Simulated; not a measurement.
# H2NOPZn: single points with varied inputs

How do the results and run time of H2NOPZn respond when the settings are drawn wide?

Program: an electronic-structure code, Gaussian basis. Level of theory: the settings change from run to run. These are calculated values, not measurements.

### 1 The geometry

The geometry comes from an earlier relaxation with PBE0-D4 in a triple-zeta def2 set; it is a stationary point.

SMILES `[NH]1P[O][Zn]1`, 6 atoms, charge 0, spin multiplicity 1.

Atoms are counted from 1 here; the program's logs count them from 0.

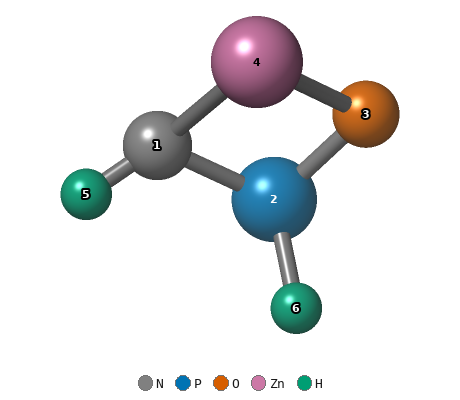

The geometry (nitrogen grey, phosphorus blue, oxygen orange, zinc pink, hydrogen teal); atoms are numbered from 1 in the order of the file.

### 2 wB97M-V/STO-3G

Set apart from the defaults: density fitting with def2-universal-jkfit, high accuracy.

The input, in.yaml:

```yaml
crystal:
  periodic: [false, false, false]
  atoms:
    - {symbol: N, position_ang: [-0.773065, 0.467785, -0.436127]}
    - {symbol: P, position_ang: [0.065491, 0.066853, 0.951292]}
    - {symbol: O, position_ang: [0.303151, -1.458773, 0.658097]}
    - {symbol: Zn, position_ang: [-0.142053, -1.199980, -1.263461]}
    - {symbol: H, position_ang: [-0.818869, 1.432197, -0.743584]}
    - {symbol: H, position_ang: [1.365345, 0.691917, 0.833783]}
basis:
  gaussian: {orbitals: STO-3G, fitting: {mean_field: def2-universal-jkfit}}
hamiltonian: {xc: {name: wB97M-V}}
accuracy: high
```

Launch:

```
dft run in.yaml --threads 2 --pin off --events-out ev --progress --plain --max-ram 4352MiB
```

Output:

```text
Functional definition: wB97M-V
  name "wB97M-V"
  cite "Mardirossian & Head-Gordon, J. Chem. Phys. 144, 214110 (2016) doi:10.1063/1.4952647"
  cite "Becke, J. Chem. Phys. 107, 8554 (1997) doi:10.1063/1.475007"
  cite "Vydrov & Van Voorhis, J. Chem. Phys. 133, 244103 (2010) doi:10.1063/1.3521275"
  # Of w^i u^j: cxij and so on, Table III.
  parameter omega = 0.3/bohr
  parameter cx = 0.15
  parameter cx01 = 1.007
  parameter cx10 = 0.259
  parameter css00 = 0.443
  parameter css04 = -1.437
  parameter css10 = -4.535
  parameter css20 = -3.390
  parameter css43 = 4.278
  parameter cos00 = 1.000
  parameter cos10 = 1.358
  parameter cos20 = 2.924
  parameter cos21 = -8.812
  parameter cos60 = -1.390
  parameter cos61 = 9.142
  parameter b = 6.0
  parameter c = 0.01
  gx(w, u) = 1 - cx + cx01*u + cx10*w
  gss(w, u) = css00 + css04*u^4 + css10*w + css20*w^2 + css43*w^4*u^3
  gos(w, u) = cos00 + cos10*w + (cos20 + cos21*u)*w^2 + (cos60 + cos61*u)*w^6
  exchange = spin_sum(e_x_unif_sr(omega)*gx(b97_w, b97_u_x)) + cx*exact_x_sr(omega) + exact_x_lr(omega)
  correlation = spin_sum(e_c_pw_mod_same_spin*gss(b97_w, b97_u_same))
      + integral(e_c_pw_mod_opposite_spin*gos(b97_w_opposite, b97_u_opposite)) + vv10(b, c)
582 factors; integrals over basis functions are off by at most 1.6e-2 eV
582 factors; integrals over basis functions are off by at most 1.7e-9 eV
mean field evaluation 1: about -59527.9107 eV, gradient 3.2e2 eV
mean field evaluation 2: about -60233.2482 eV, gradient 1.2e2 eV
mean field evaluation 4: about -59277.3676 eV, gradient 2.8e2 eV
mean field evaluation 8: about -60298.0591 eV, gradient 2.1e2 eV
mean field evaluation 16: about -60560.4250 eV, gradient 2.3e0 eV
mean field evaluation 32: about -60559.9894 eV, gradient 9.0e0 eV
mean field -60560.62828921 eV, -2225.5620401601 hartree, gradient 2.5e-8 eV, S^2 0.000000; 6 other end points of the search recorded, 0 dependent functions left out
reference -60560.62829187 eV, -2225.5620402578 hartree; 31, 31 occupied and 8, 8 virtual orbitals, 582 factors
Total energy: -60560.62829187 eV, -2225.5620402578 hartree
```

Run time: 37 s. Hardware: 2 threads of Arm Neoverse V2, shared host; peak memory 0.41 GiB.

### 3 BLYP/def2-mTZVP

Options: D3(BJ) with three-body dispersion, the search for lower states set to full.

Edit in.yaml of step 2 so:

```diff
@@ -10,4 +10,5 @@
 basis:
-  gaussian: {orbitals: STO-3G, fitting: {mean_field: def2-universal-jkfit}}
-hamiltonian: {xc: {name: wB97M-V}}
-accuracy: high
+  gaussian: {orbitals: def2-mTZVP}
+hamiltonian: {xc: {name: BLYP}, dispersion: d3bjatm}
+scf: {lower_state_search: full}
+output: {forces: true}
```

Same command.

Output:

```text
Functional definition: BLYP
  name "BLYP"
  cite "Becke, Phys. Rev. A 38, 3098 (1988) doi:10.1103/PhysRevA.38.3098"
  cite "Lee, Yang & Parr, Phys. Rev. B 37, 785 (1988) doi:10.1103/PhysRevB.37.785"
  parameter beta = 0.0042
  parameter a = 0.04918
  parameter b = 0.132
  parameter c = 0.2533
  parameter d = 0.349
  exchange = b88_x(beta = beta)
  correlation = lyp_c(a = a, b = b, c = c, d = d)
977 factors; their error is unknown
mean field evaluation 1: about -61256.1667 eV, gradient 1.1e2 eV
mean field evaluation 2: about -61004.0456 eV, gradient 3.0e2 eV
mean field evaluation 4: about -61255.4708 eV, gradient 9.6e1 eV
mean field evaluation 8: about -61280.5330 eV, gradient 4.1e0 eV
mean field evaluation 16: about -61280.5825 eV, gradient 1.2e-2 eV
mean field evaluation 32: about -61275.2302 eV, gradient 1.8e1 eV
mean field evaluation 64: about -61267.3461 eV, gradient 7.3e1 eV
mean field -61280.58249001 eV, -2252.0198690371 hartree, gradient 1.9e-5 eV, S^2 0.000000; 5 other end points of the search recorded, 0 dependent functions left out
the calculation of the forces begins
reference -61280.58279585 eV, -2252.0198802764 hartree; 31, 31 occupied and 73, 73 virtual orbitals, 977 factors
Total energy: -61280.90986180 eV, -2252.0318997285 hartree
Atom 0 at    -0.773065     0.467785    -0.436127 Å, force    -0.685365     0.211573    -0.229455 eV/Å
Atom 1 at     0.065491     0.066853     0.951292 Å, force     0.156920     0.949749     0.982454 eV/Å
Atom 2 at     0.303151    -1.458773     0.658097 Å, force     0.245964    -1.346583     0.412602 eV/Å
Atom 3 at    -0.142053    -1.199980    -1.263461 Å, force     0.044170    -0.547272    -1.054970 eV/Å
Atom 4 at    -0.818869     1.432197    -0.743584 Å, force    -0.047757     0.531407    -0.211819 eV/Å
Atom 5 at     1.365345     0.691917     0.833783 Å, force     0.286069     0.201126     0.101187 eV/Å
Dipole moment:     0.034606     0.240435    -0.477790 e Å
```

It took 3.2 s on 2 threads of Arm Neoverse V2, shared host.

Largest force 1.430 eV/Å, dipole 2.57 D.

### 4 RPA/cc-pVDZ

This run has atoms shaken by 0.08 Å.

The input, in.yaml:

```yaml
crystal:
  periodic: [false, false, false]
  atoms:
    - {symbol: N, position_ang: [-0.799740, 0.278737, -0.435460]}
    - {symbol: P, position_ang: [0.023646, 0.104025, 0.957805]}
    - {symbol: O, position_ang: [0.214491, -1.368538, 0.704040]}
    - {symbol: Zn, position_ang: [0.058409, -1.147226, -1.252470]}
    - {symbol: H, position_ang: [-0.784085, 1.512105, -0.751469]}
    - {symbol: H, position_ang: [1.296561, 0.632727, 0.701139]}
basis:
  gaussian: {orbitals: cc-pVDZ}
hamiltonian: {xc: {name: HF}}
correlation: {method: rpa}
```

Same command.

Output:

```text
Functional definition: HF
  name "HF"
  cite "Fock, Z. Phys. 61, 126 (1930) doi:10.1007/BF01340294"
  parent pbe
  exchange = exact_x
  correlation = 0
1021 factors; integrals over basis functions are off by at most 1.5e-3 eV
mean field evaluation 1: about -61192.4649 eV, gradient 4.5e1 eV
mean field evaluation 2: about -61192.5671 eV, gradient 4.5e1 eV
mean field evaluation 4: about -61196.7376 eV, gradient 4.1e0 eV
mean field evaluation 8: about -61196.8023 eV, gradient 7.7e-1 eV
mean field evaluation 16: about -61196.8055 eV, gradient 2.1e-6 eV
mean field -61196.80549234 eV, -2248.9411211589 hartree, gradient 2.1e-6 eV, S^2 0.000000; 1 other end points of the search recorded, 0 dependent functions left out; unrestricted orbitals would lower it
12 core orbitals not correlated, not the lowest: weight in the atoms' cores, before any rotation towards them, 1.000 or more for the frozen orbitals, at most 0.000 for the correlated occupied ones
reference -61196.80549234 eV, -2248.9411211589 hartree; 19, 19 occupied and 68, 68 virtual orbitals, 1021 factors
Total energy: -61226.93613766 eV, -2250.0484019510 hartree
```

Run time: 2 s. Hardware: 2 threads of Arm Neoverse V2, shared host.

### 5 PBE-QIDH/6-31G

This run has multiplicity 3.

The input, in.yaml:

```yaml
crystal:
  periodic: [false, false, false]
  atoms:
    - {symbol: N, position_ang: [-0.773065, 0.467785, -0.436127]}
    - {symbol: P, position_ang: [0.065491, 0.066853, 0.951292]}
    - {symbol: O, position_ang: [0.303151, -1.458773, 0.658097]}
    - {symbol: Zn, position_ang: [-0.142053, -1.199980, -1.263461]}
    - {symbol: H, position_ang: [-0.818869, 1.432197, -0.743584]}
    - {symbol: H, position_ang: [1.365345, 0.691917, 0.833783]}
basis:
  gaussian: {orbitals: 6-31G}
magnetization: {spin_polarized: true, initial_magnetization: 2}
hamiltonian: {xc: {name: PBE-QIDH}}
output: {forces: true}
```

Launched as before.

Output:

```text
Functional definition: PBE-QIDH
  name "PBE-QIDH"
  cite "Brémond, Sancho-García, Pérez-Jiménez & Adamo, J. Chem. Phys. 141, 031101 (2014) doi:10.1063/1.4890314"
  cite "Perdew, Burke & Ernzerhof, Phys. Rev. Lett. 77, 3865 (1996) doi:10.1103/PhysRevLett.77.3865"
  parameter a = 3^(-1/3)
  parameter c = 1/3
  exchange = (1 - a)*pbe_x + a*exact_x
  correlation = (1 - c)*pbe_c + c*(mp2_os + mp2_ss)
699 factors; integrals over basis functions are off by at most 2.6e-4 eV
mean field evaluation 1: about -61222.7571 eV, gradient 3.8e1 eV
mean field evaluation 2: about -61222.7660 eV, gradient 3.8e1 eV
mean field evaluation 4: about -61228.9926 eV, gradient 2.9e0 eV
mean field evaluation 8: about -61229.0835 eV, gradient 2.7e-1 eV
mean field evaluation 16: about -61229.0910 eV, gradient 1.1e-2 eV
mean field evaluation 32: about -61227.9073 eV, gradient 8.1e0 eV
mean field -61229.09105497 eV, -2250.1275937017 hartree, gradient 6.7e-6 eV, S^2 2.017354; 2 other end points of the search recorded, 0 dependent functions left out
12 core orbitals not correlated, not the lowest: weight in the atoms' cores, before any rotation towards them, 1.000 or more for the frozen orbitals, at most 0.000 for the correlated occupied ones
reference -61229.09106719 eV, -2250.1275941505 hartree; 20, 18 occupied and 32, 34 virtual orbitals, 699 factors
second order -17.36911876 eV of doubles, -0.00000000 eV of singles
the calculation of the forces begins
Total energy: -61234.88077344 eV, -2250.3403619310 hartree
Atom 0 at    -0.773065     0.467785    -0.436127 Å, force     0.009384     1.180593    -1.034154 eV/Å
Atom 1 at     0.065491     0.066853     0.951292 Å, force     0.099172     3.468059     2.380049 eV/Å
Atom 2 at     0.303151    -1.458773     0.658097 Å, force     0.687220    -3.820678    -0.130951 eV/Å
Atom 3 at    -0.142053    -1.199980    -1.263461 Å, force    -0.504233    -1.195972    -1.686608 eV/Å
Atom 4 at    -0.818869     1.432197    -0.743584 Å, force    -0.532101    -0.086722     0.010712 eV/Å
Atom 5 at     1.365345     0.691917     0.833783 Å, force     0.240557     0.454719     0.460953 eV/Å
Dipole moment:     0.127692     0.799942     0.078661 e Å
```

Run time: 7 s. Hardware: 2 threads of Arm Neoverse V2, shared host.

Largest force 4.207 eV/Å, dipole 3.91 D, ⟨S²⟩ 2.017.

### 6 r2SCAN50/STO-3G

Set apart from the defaults: unrestricted orbitals, a point charge of 2.00 e beside it.

Edit in.yaml of step 5 so:

```diff
@@ -10,5 +10,5 @@
 basis:
-  gaussian: {orbitals: 6-31G}
-magnetization: {spin_polarized: true, initial_magnetization: 2}
-hamiltonian: {xc: {name: PBE-QIDH}}
+  gaussian: {orbitals: STO-3G, point_charges: [{charge: 2.00, position_ang: [4.683, -0.791, -0.979]}]}
+magnetization: {spin_polarized: true, initial_magnetization: 0}
+hamiltonian: {xc: {name: r2SCAN50}}
 output: {forces: true}
```

Launched as before.

Output:

```text
Functional definition: r2SCAN50
  name "r2SCAN50"
  cite "Bursch, Neugebauer, Ehlert & Grimme, J. Chem. Phys. 156, 134105 (2022) doi:10.1063/5.0086040"
  cite "Furness, Kaplan, Ning, Perdew & Sun, J. Phys. Chem. Lett. 11, 8208 (2020) doi:10.1021/acs.jpclett.0c02405"
  cite "Furness, Kaplan, Ning, Perdew & Sun, J. Phys. Chem. Lett. 11, 9248 (2020) doi:10.1021/acs.jpclett.0c03077"
  parent r2scan
  parameter a = 0.5
  parameter k0 = 0.174
  parameter k1 = 0.065
  parameter a1 = 4.9479
  exchange = (1 - a)*r2scan_x(k0 = k0, k1 = k1, a1 = a1) + a*exact_x
  correlation = r2scan_c
431 factors; integrals over basis functions are off by at most 3.2e-4 eV
mean field evaluation 1: about -59554.0730 eV, gradient 2.2e2 eV
mean field evaluation 2: about -60235.2670 eV, gradient 8.4e1 eV
mean field evaluation 4: about -59742.3179 eV, gradient 2.0e2 eV
mean field evaluation 8: about -60279.9242 eV, gradient 1.1e2 eV
mean field evaluation 16: about -60556.9089 eV, gradient 1.3e0 eV
mean field evaluation 32: about -60559.8653 eV, gradient 4.4e-3 eV
mean field evaluation 64: about -60559.8253 eV, gradient 4.3e-1 eV
a density is far from that of the atoms, so the factors are made again for it
449 factors; integrals over basis functions are off by at most 3.8e-5 eV
mean field -60559.86562443 eV, -2225.5340127465 hartree, gradient 6.6e-7 eV, S^2 1.004432; 0 other end points of the search recorded, 0 dependent functions left out
the calculation of the forces begins
reference -60559.86562775 eV, -2225.5340128686 hartree; 31, 31 occupied and 8, 8 virtual orbitals, 449 factors
Total energy: -60559.86562775 eV, -2225.5340128686 hartree
Atom 0 at    -0.773065     0.467785    -0.436127 Å, force     2.206902    -5.012144    -4.077938 eV/Å
Atom 1 at     0.065491     0.066853     0.951292 Å, force    -1.162141     6.895372     9.003110 eV/Å
Atom 2 at     0.303151    -1.458773     0.658097 Å, force     0.754327    -3.918197    -6.435558 eV/Å
Atom 3 at    -0.142053    -1.199980    -1.263461 Å, force    -1.426134     2.120211     3.247972 eV/Å
Atom 4 at    -0.818869     1.432197    -0.743584 Å, force    -0.322020     0.673885    -0.537083 eV/Å
Atom 5 at     1.365345     0.691917     0.833783 Å, force    -0.072780    -0.695151    -1.278008 eV/Å
Dipole moment:    -0.182187     0.247193    -0.362054 e Å
```

It took 39 s on 2 threads of Arm Neoverse V2, shared host.

Largest force 11.400 eV/Å, dipole 2.28 D, ⟨S²⟩ 1.004. The spin excess of 1.00 shows a contaminated determinant.

### 7 PBEsol/def2-SVP

Set apart from the defaults: unrestricted orbitals, atoms shaken by 0.15 Å, D3(BJ) with three-body dispersion.

The input, in.yaml:

```yaml
crystal:
  periodic: [false, false, false]
  atoms:
    - {symbol: N, position_ang: [-0.892091, 0.890692, -0.430155]}
    - {symbol: P, position_ang: [0.006664, 0.044591, 0.993958]}
    - {symbol: O, position_ang: [0.573915, -1.493069, 0.584457]}
    - {symbol: Zn, position_ang: [-0.507565, -1.231607, -1.452847]}
    - {symbol: H, position_ang: [-0.784485, 1.528307, -0.639650]}
    - {symbol: H, position_ang: [1.542355, 0.613724, 0.858799]}
basis:
  gaussian: {orbitals: def2-SVP}
magnetization: {spin_polarized: true, initial_magnetization: 0}
hamiltonian: {xc: {name: PBEsol}, dispersion: d3bjatm}
```

Same command.

Output:

```text
Functional definition: PBEsol
  name "PBEsol"
  cite "Perdew et al., Phys. Rev. Lett. 100, 136406 (2008) doi:10.1103/PhysRevLett.100.136406"
  cite "Perdew, Burke & Ernzerhof, Phys. Rev. Lett. 77, 3865 (1996) doi:10.1103/PhysRevLett.77.3865"
  parent pbesol
  exchange = pbesol_x
  correlation = pbesol_c
996 factors; their error is unknown
mean field evaluation 1: about -61148.0778 eV, gradient 7.6e1 eV
mean field evaluation 2: about -60900.1029 eV, gradient 1.7e2 eV
mean field evaluation 4: about -61139.5736 eV, gradient 8.0e1 eV
mean field evaluation 8: about -61175.0621 eV, gradient 4.1e0 eV
mean field evaluation 16: about -61175.1385 eV, gradient 7.5e-2 eV
mean field evaluation 32: about -61175.1989 eV, gradient 5.6e-2 eV
mean field evaluation 64: about -61174.2732 eV, gradient 9.1e0 eV
mean field -61175.19896185 eV, -2248.1470958089 hartree, gradient 1.5e-5 eV, S^2 0.519361; 7 other end points of the search recorded, 0 dependent functions left out
reference -61175.19900547 eV, -2248.1470974118 hartree; 31, 31 occupied and 56, 56 virtual orbitals, 996 factors
Total energy: -61175.25567363 eV, -2248.1491799281 hartree
```

It took 6 s on 2 threads of Arm Neoverse V2, shared host.

⟨S²⟩ 0.519. The spin excess of 0.52 shows a contaminated determinant.

### 8 wB97X-V/def2-TZVPD

Options: high accuracy.

The input, in.yaml:

```yaml
crystal:
  periodic: [false, false, false]
  atoms:
    - {symbol: N, position_ang: [-0.773065, 0.467785, -0.436127]}
    - {symbol: P, position_ang: [0.065491, 0.066853, 0.951292]}
    - {symbol: O, position_ang: [0.303151, -1.458773, 0.658097]}
    - {symbol: Zn, position_ang: [-0.142053, -1.199980, -1.263461]}
    - {symbol: H, position_ang: [-0.818869, 1.432197, -0.743584]}
    - {symbol: H, position_ang: [1.365345, 0.691917, 0.833783]}
basis:
  gaussian: {orbitals: def2-TZVPD}
hamiltonian: {xc: {name: wB97X-V}}
accuracy: high
```

Same command.

Output:

```text
Functional definition: wB97X-V
  name "wB97X-V"
  cite "Mardirossian & Head-Gordon, Phys. Chem. Chem. Phys. 16, 9904 (2014) doi:10.1039/C3CP54374A"
  cite "Becke, J. Chem. Phys. 107, 8554 (1997) doi:10.1063/1.475007"
  cite "Vydrov & Van Voorhis, J. Chem. Phys. 133, 244103 (2010) doi:10.1063/1.3521275"
  parameter omega = 0.3/bohr
  parameter cx = 0.167
  parameter cx1 = 0.603
  parameter cx2 = 1.194
  parameter css0 = 0.556
  parameter css1 = -0.257
  parameter cos0 = 1.219
  parameter cos1 = -1.850
  parameter b = 6.0
  parameter c = 0.01
  exchange = spin_sum(e_x_unif_sr(omega)*poly(b97_u_x, 1 - cx, cx1, cx2)) + cx*exact_x_sr(omega) + exact_x_lr(omega)
  correlation = spin_sum(e_c_pw_same_spin*poly(b97_u_same, css0, css1))
      + integral(e_c_pw_opposite_spin*poly(b97_u_opposite, cos0, cos1)) + vv10(b, c)
3212 factors; integrals over basis functions are off by at most 4.5e-9 eV
515 factors; integrals over basis functions are off by at most 1.7e-9 eV
mean field evaluation 1: about -61262.5948 eV, gradient 7.1e1 eV
mean field evaluation 2: about -61253.7688 eV, gradient 1.0e2 eV
mean field evaluation 4: about -61271.6756 eV, gradient 6.4e0 eV
mean field evaluation 8: about -61271.8964 eV, gradient 5.1e-1 eV
mean field evaluation 16: about -61271.8993 eV, gradient 3.0e-3 eV
mean field evaluation 32: about -61271.8993 eV, gradient 3.9e-8 eV
mean field -61271.89933664 eV, -2251.7007690365 hartree, gradient 3.8e-8 eV, S^2 0.000000; 0 other end points of the search recorded, 0 dependent functions left out
reference -61271.89933643 eV, -2251.7007690286 hartree; 31, 31 occupied and 158, 158 virtual orbitals, 3212 factors
Total energy: -61271.89933643 eV, -2251.7007690286 hartree
```

It took 61 s on 2 threads of Arm Neoverse V2, shared host; peak memory 1.4 GiB.

### 9 CAM-B3LYP/pcseg-2

This run has charge +1, multiplicity 2, restricted open-shell orbitals, density fitting with def2-universal-jkfit, D3(BJ) with three-body dispersion, high accuracy.

Edit in.yaml of step 8 so:

```diff
@@ -10,4 +10,7 @@
 basis:
-  gaussian: {orbitals: def2-TZVPD}
-hamiltonian: {xc: {name: wB97X-V}}
+  gaussian: {orbitals: pcseg-2, fitting: {mean_field: def2-universal-jkfit}}
+total_charge: 1
+magnetization: {spin_polarized: false, initial_magnetization: 1}
+hamiltonian: {xc: {name: CAM-B3LYP}, dispersion: d3bjatm}
 accuracy: high
+output: {forces: true}
```

Same command.

Output:

```text
Functional definition: CAM-B3LYP
  name "CAM-B3LYP"
  cite "Yanai, Tew & Handy, Chem. Phys. Lett. 393, 51 (2004) doi:10.1016/j.cplett.2004.06.011"
  cite "Iikura, Tsuneda, Yanai & Hirao, J. Chem. Phys. 115, 3540 (2001) doi:10.1063/1.1383587"
  cite "Becke, Phys. Rev. A 38, 3098 (1988) doi:10.1103/PhysRevA.38.3098"
  cite "Lee, Yang & Parr, Phys. Rev. B 37, 785 (1988) doi:10.1103/PhysRevB.37.785"
  cite "Vosko, Wilk & Nusair, Can. J. Phys. 58, 1200 (1980) doi:10.1139/p80-159"
  parameter alpha = 0.19
  parameter beta = 0.46
  parameter omega = 0.33/bohr
  parameter ac = 0.81
  # Exact exchange under (alpha + beta erf(omega r))/r, Becke's under what is left of 1/r.
  exchange = (1 - alpha - beta)*b88_x + beta*b88_x_sr(omega) + alpha*exact_x + beta*exact_x_lr(omega)
  correlation = (1 - ac)*vwn5_c + ac*lyp_c
582 factors; integrals over basis functions are off by at most 1.3e0 eV
582 factors; integrals over basis functions are off by at most 2.5e-6 eV
mean field evaluation 1: about -61251.9096 eV, gradient 1.2e2 eV
mean field evaluation 2: about -61251.9101 eV, gradient 1.2e2 eV
mean field evaluation 4: about -61270.5644 eV, gradient 4.5e1 eV
mean field evaluation 8: about -61274.8464 eV, gradient 1.2e0 eV
mean field evaluation 16: about -61274.8493 eV, gradient 2.1e-3 eV
mean field evaluation 32: about -61162.7232 eV, gradient 1.7e2 eV
mean field -61274.84926458 eV, -2251.8091768886 hartree, gradient 4.2e-8 eV, S^2 0.750000; 0 other end points of the search recorded, 0 dependent functions left out
the calculation of the forces begins
reference -61274.84928245 eV, -2251.8091775455 hartree; 31, 30 occupied and 147, 148 virtual orbitals, 582 factors
Total energy: -61274.96964841 eV, -2251.8136009131 hartree
Atom 0 at    -0.773065     0.467785    -0.436127 Å, force     1.116439    -0.193606     0.573559 eV/Å
Atom 1 at     0.065491     0.066853     0.951292 Å, force     0.065856    -1.043768    -2.043073 eV/Å
Atom 2 at     0.303151    -1.458773     0.658097 Å, force    -0.005308     0.867125    -0.088249 eV/Å
Atom 3 at    -0.142053    -1.199980    -1.263461 Å, force    -0.513357     0.256178     0.985976 eV/Å
Atom 4 at    -0.818869     1.432197    -0.743584 Å, force    -0.284587    -0.007797    -0.036515 eV/Å
Atom 5 at     1.365345     0.691917     0.833783 Å, force    -0.379043     0.121868     0.608301 eV/Å
Dipole moment:     0.177870     0.299022    -0.634298 e Å
```

Run time: 15 s. Hardware: 2 threads of Arm Neoverse V2, shared host; peak memory 0.96 GiB.

Largest force 2.295 eV/Å.

### 10 All runs side by side

```tsv
level	charge	multiplicity	geometry	functions	energy (eV)	time
wB97M-V/STO-3G	0	1	relaxed	39	-60560.628	37 s
BLYP/def2-mTZVP	0	1	relaxed	104	-61280.910	3.2 s
RPA/cc-pVDZ	0	1	shaken	99	-61226.936	2 s
PBE-QIDH/6-31G	0	3	relaxed	64	-61234.881	7 s
r2SCAN50/STO-3G	0	1	relaxed, point charge	39	-60559.866	39 s
PBEsol/def2-SVP	0	1	shaken	87	-61175.256	6 s
wB97X-V/def2-TZVPD	0	1	relaxed	189	-61271.899	61 s
CAM-B3LYP/pcseg-2	1	2	relaxed	178	-61274.970	15 s
```

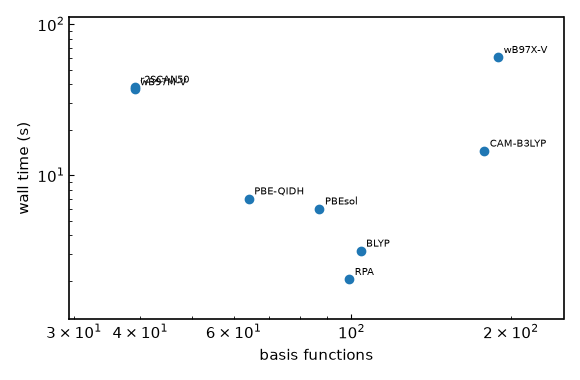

Wall time against the number of basis functions (shared host).

### 11 What came out

| quantity | value |
| --- | --- |
| runs | 8 |
| quickest | RPA/cc-pVDZ, 2 s |
| slowest | wB97X-V/def2-TZVPD, 61 s |
| spread of total energies, same state and geometry | 720.3 eV |

What this shows: wB97X-V/def2-TZVPD took 30 times as long as RPA/cc-pVDZ. The jobs differ in tasks and options as well as level. The totals spread over 720 eV; they can't be compared across methods or bases. At the PBE0-D4/def2-TZVP geometry and in the same state, runs without warnings or point charges leave forces up to 1.43 eV/Å (BLYP/def2-mTZVP).
